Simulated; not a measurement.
# TaSe2 (P6_3/mmc): cost and accuracy of phonon frequencies, part 2 of 2

Wanted: the same phonon run on TaSe2 (P6_3/mmc) at several levels of theory.

DFT PBEsol, scalar-relativistic, plane waves, PAW; PAW set soft_1 (the session's first sound run).

So far. Step 3 (Relaxing to small forces for the phonons): The largest force component left is 0.68 meV/Å and the pressure is -0.001 GPa, within the tolerances set. The cell now holds 21.32 Å³/atom. Step 4 (Phonons at this level, level PBEsol, PAW; PAW set soft …): Acoustic zeros apart, the lowest mode solved is real, 20.9 cm⁻¹. The relaxed cell has a = 3.417, c = 12.651 Å (conventional setting).

## (5) Relaxation at the next level

LDA is the simplest rung. It overbinds, so a smaller cell is to be expected. The cell is relaxed at this level first, starting from the base cell; the level goes from PBEsol, PAW; PAW set soft_1 to LDA, PAW; PAW set soft_1.

This step: DFT LDA, scalar-relativistic, plane waves, PAW; PAW set soft_1.

Input file input.yaml:

```yaml
crystal:
  lattice:
    - [3.4168759383, 0.0, 0.0]
    - [-1.7084379691, 2.9591013642, 0.0]
    - [0.0, 0.0, 12.6511924696]
  atoms:
    - { symbol: Ta, position: [0.0, 0.0, 0.25] }
    - { symbol: Ta, position: [0.0, 0.0, 0.75] }
    - { symbol: Se, position: [0.3333333333, 0.6666666667, 0.1179985061] }
    - { symbol: Se, position: [0.6666666667, 0.3333333333, 0.6179985061] }
    - { symbol: Se, position: [0.3333333333, 0.6666666667, 0.3820014939] }
    - { symbol: Se, position: [0.6666666667, 0.3333333333, 0.8820014939] }
kpoints:
  mp_grid: { grid: [12, 12, 4] }
hamiltonian:
  xc: lda
  pseudopotentials: { kind: paw, paw: { folder: soft_1 }, xc_functional: pbe }
scf:
  occupations: { method: methfessel_paxton, width: 0.2 }
output:
  forces: true
  stress: true
  eigenvalues: true
relax:
  adjacent_minimum: "off"
  f_tol: 0.001
  max_steps: 60
  cell: { stress_tol: 0.01 }
```

The run is started by

```console
$ dft run input.yaml --threads 16 --pin off --max-ram 61440MiB --backend cuda --events-out ev --progress --plain --runs-dir out --max-vram 78GiB
```

Numbers of over 12 decimals in the logs are rounded to 6 here.

What it wrote:

```text
[...]
Crystal: 6 atoms, lattice volume = 127.915 Å³
Basis set: ecut = 420 eV, 2467 PW (Γ)
Bands: 54, of which v1, the nominal top of the filled ones, is band 45 counted from 1 (44 counted from 0)
Symmetry: 24 space group operations
[...]
k-points: 57 of 576
[...]
cell:  # Å, volume = 121.8453 Å³
    - [3.392568, -2.8662141190548673e-11, 0.0]
    - [-1.696284, 2.938050, 0.0]
    - [0.0, 0.0, 12.224223]
  atoms:
    - { symbol: Ta, position: [0, 0, 0.250000] }
    - { symbol: Ta, position: [0, 0, 0.750000] }
    - { symbol: Se, position: [0.333333, 0.666667, 0.114271] }
    - { symbol: Se, position: [0.666667, 0.333333, 0.614271] }
    - { symbol: Se, position: [0.333333, 0.666667, 0.385729] }
    - { symbol: Se, position: [0.666667, 0.333333, 0.885729] }
[key lines of the parts left out:]
SCF converged after 7 iterations
Free energy (F): -40904.857094 eV
Fermi energy:    11.803822 eV
P = ⅓ Tr σ = -0.0015 GPa (-0.015 kbar)
```

It took 5.5 s on 1 × NVIDIA GB200 with 16 threads of Arm Neoverse V2, shared host; peak memory 1 GiB; 14 s of CPU time.

Step by step:

```tsv
step	energy less that of the first step (eV)	largest force component (eV/Å)	pressure (GPa)	volume (Å³)
1	0.0000	0.2165	-2.69	127.91
2	0.0247	0.0956	3.84	116.64
3	-0.0353	0.0274	-0.47	123.66
4	-0.0395	0.0049	0.29	120.98
5	-0.0402	0.0019	-0.01	121.95
6	-0.0402	0.0002	0.00	121.85
7	-0.0393	0.0004	0.00	121.85
```

The log counts 1 steps on a newly chosen plane-wave basis, not all of them marked here; energy and pressure can jump at such steps. Relaxation step 2 was tried and not accepted.

The run keeps the 24 symmetry operations that it works with, so distortions that break them were not tested.

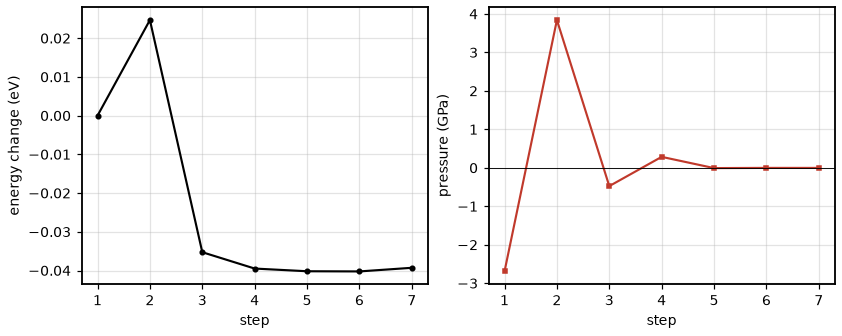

Energy and pressure along the relaxation.

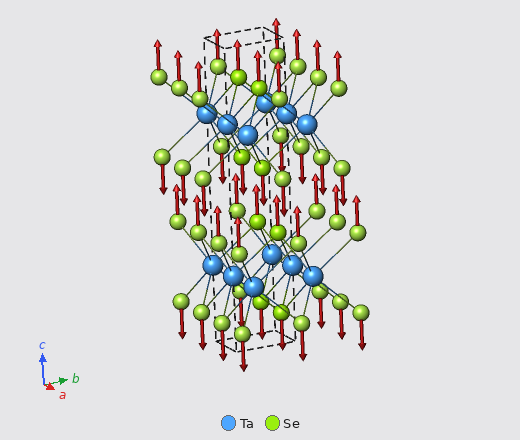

Displacements in the relaxation, exaggerated, measured against the changing cell; the longest in the cell stands for 0.05 Å. 2×1×1 cells are drawn. Some periodic images of atoms are drawn too.

```tsv
conventional cell, symmetrised	before	after	change
a (Å)	3.417	3.393	-0.7 %
b (Å)	3.417	3.393	-0.7 %
c (Å)	12.651	12.224	-3.4 %
volume (Å³/atom)	21.32	20.31	-4.7 %
```

The atoms that moved most (Å, as changes of fractional coordinates times the final cell):

```tsv
atom	dx	dy	dz	length
Se4	0.000	0.000	-0.046	0.046
Se5	0.000	0.000	0.046	0.046
Se6	0.000	0.000	0.046	0.046
Se3	0.000	0.000	-0.046	0.046
```

Final coordinates:

```xyz
6
Lattice="3.3926 0.0000 0.0000 -1.6963 2.9380 0.0000 0.0000 0.0000 12.2242" Properties=species:S:1:pos:R:3 pbc="T T T"
Ta    0.0000    0.0000    3.0561
Ta    0.0000    0.0000    9.1682
Se    0.0000    1.9587    1.3969
Se    1.6963    0.9793    7.5090
Se    0.0000    1.9587    4.7152
Se    1.6963    0.9793   10.8274
```

Numbers from this step:

| Property | Result |
| --- | --- |
| pressure | -0.001464 GPa |
| volume per atom | 20.31 Å³ |

The volume is 20.31 Å³/atom, -4.7 % against the base level.

## (6) Phonons at this level, level LDA, PAW; PAW set soft 1

Phonons at this level's own cell.

input.yaml, the sections that differ from step 5:

```yaml
crystal:
  lattice:
    - [3.3925676007, 0.0, 0.0]
    - [-1.6962838003, 2.9380497263, 0.0]
    - [0.0, 0.0, 12.2242228968]
  atoms:
    - { symbol: Ta, position: [0.0, 0.0, 0.25] }
    - { symbol: Ta, position: [0.0, 0.0, 0.75] }
    - { symbol: Se, position: [0.3333333333, 0.6666666667, 0.1142705438] }
    - { symbol: Se, position: [0.6666666667, 0.3333333333, 0.6142705438] }
    - { symbol: Se, position: [0.3333333333, 0.6666666667, 0.3857294562] }
    - { symbol: Se, position: [0.6666666667, 0.3333333333, 0.8857294562] }
output:
  eigenvalues: true
phonons:
  method: dfpt
# kpoints, hamiltonian, scf: as in step 5
# relax: removed
```

What it wrote:

```text
[...]
GPU FFT provider: cuFFT
GPU libraries: cuBLAS 13.8.1, cuFFT 12.4.0, cuSOLVER 12.3.2
[...]
Crystal: 6 atoms, lattice volume = 121.845 Å³
Basis set: ecut = 420 eV, 2393 PW (Γ), exchange–correlation on 48×48×180 points (8 copies of the dense FFT grid, shifted against one another)
Bands: 54, of which v1, the nominal top of the filled ones, is band 45 counted from 1 (44 counted from 0)
[...]
k-point 2: bands = [... 41 lower, 10.9211, 10.9211, 10.9211, 13.0060, 13.0060, 14.9592, 14.9592, 14.9592, ... 5 higher]
  k-point 163: bands = [... 41 lower, 9.0020, 10.2708, 10.2708, 11.9526, 11.9526, 14.5531, 14.5531, 15.3748, ... 5 higher]
[...]
ASR residual: 3.425e-5 → 0.000e0 eV/Å²; symmetrization residual: 2.292e-9 eV/Å²
  ASR residual per site (eV/Å²): 6.71e-6 6.71e-6 3.43e-5 3.43e-5 3.43e-5 3.43e-5
[...]
[key lines of the parts left out:]
SCF converged after 14 iterations
Free energy (F): -40904.857097 eV
Fermi energy:    11.803822 eV
```

The job ended after 5 s (1 × NVIDIA GB200 with 16 threads; peak memory 3.2 GiB).

This step gave:

```yaml
sum_rule_residual_before_enforcement: 3.43e-5 eV/Å²
highest_optical_mode_at_the_zone_centre_no_lo_to_term: 272.1 cm⁻¹
lowest_optical_zone_centre_mode: 26.55 cm⁻¹
```

Patterns of degenerate modes are one choice out of their space. Modes at Γ, with each element's share of the kinetic energy:

```tsv
mode	frequency (cm⁻¹)	symmetry	Ta %	Se %
1	0.0	acoustic	53	47
2	0.0	acoustic	53	47
3	0.0	acoustic	53	47
4	26.6	E2g	54	46
5	26.6	E2g	54	46
6	44.5	B1g	57	43
7	138.1	E1g	0	100
8	138.1	E1g	0	100
9	140.5	E2u	0	100
10	140.5	E2u	0	100
11	208.3	E2g	46	54
12	208.3	E2g	46	54
13	212.2	E1u	47	53
14	212.2	E1u	47	53
15	229.0	B2u	0	100
16	237.0	A1g	0	100
17	248.3	A2u	47	53
18	272.1	B1g	43	57
```

The highest optical mode at the zone centre (no LO-TO term) is 272.1 cm⁻¹, +5.5 cm⁻¹ against the base run, at a volume -4.7 % from the base. Acoustic zeros apart, the lowest mode solved is real, 26.6 cm⁻¹.

## (7) Results

```yaml
highest_optical_mode_at_the_zone_centre_no_lo_to_term_pbesol_paw_paw_set_soft_1: 267 cm⁻¹
highest_optical_mode_at_the_zone_centre_no_lo_to_term_lda_paw_paw_set_soft_1: 272 cm⁻¹
```

Across the rungs the highest optical mode at the zone centre (no LO-TO term) spans 267 cm⁻¹ (PBEsol, PAW; PAW set soft_1) to 272 cm⁻¹ (LDA, PAW; PAW set soft_1), a spread of 2.0 % of the base value, while the cell spans 20.31 (LDA, PAW; PAW set soft_1) to 21.32 Å³/atom (PBEsol, PAW; PAW set soft_1). The lowest optical mode at Γ spans 21 cm⁻¹ (PBEsol, PAW; PAW set soft_1) to 27 cm⁻¹ (LDA, PAW; PAW set soft_1). Magnetic starts were tried first and their moments did not last, so the runs shown are non-magnetic; if the real compound is magnetic, its cell and modes can differ much. With no gap, or one that is small against the smearing, the frequencies hang on the k mesh and the smearing, most of all near Kohn anomalies. Spin-orbit coupling is left out, which can matter for the heavy elements here. The PAW files were made for PBE and serve the other functionals too. These are harmonic frequencies at zero temperature: anharmonic shifts, linewidths and thermal expansion are left out.

Comparison with the measured values:

| quantity | measured | PBEsol, PAW; PAW set soft_1 | LDA, PAW; PAW set soft_1 |
| --- | --- | --- | --- |
| Raman mode, E2g(1), in-plane Ta-Se … (cm⁻¹) | 209 | 205 (-2.0 %) | 208 (-0.3 %) |
| Raman mode, A1g, out-of-plane Se … (cm⁻¹) | 236 | 233 (-1.2 %) | 237 (+0.4 %) |

Measured values from arxiv:1505.00748 (2015).

How well it matches: For the Raman mode, of the levels listed nearest comes LDA, PAW; PAW set soft_1 (-0.3 %, good agreement) and farthest PBEsol, PAW; PAW set soft_1 (-2.0 %, good agreement). For the Raman mode, of the levels listed nearest comes LDA, PAW; PAW set soft_1 (+0.4 %, good agreement) and farthest PBEsol, PAW; PAW set soft_1 (-1.2 %, good agreement). The grades are ours: good and fair within 3 and 7 % for the Raman mode. Zero-point motion and thermal expansion (measured at up to 300 K) are not in the computed Raman mode.

[Logs are printed without paths, hosts, clocks, repeated set-up lines and the standing remarks that a program may print on its own settings, such as how far it seeks lower states.]

[Hosts, paths, dates, database ids (printed as entryN), source tags and the programs' standing remarks are cut or masked in the printed files.]
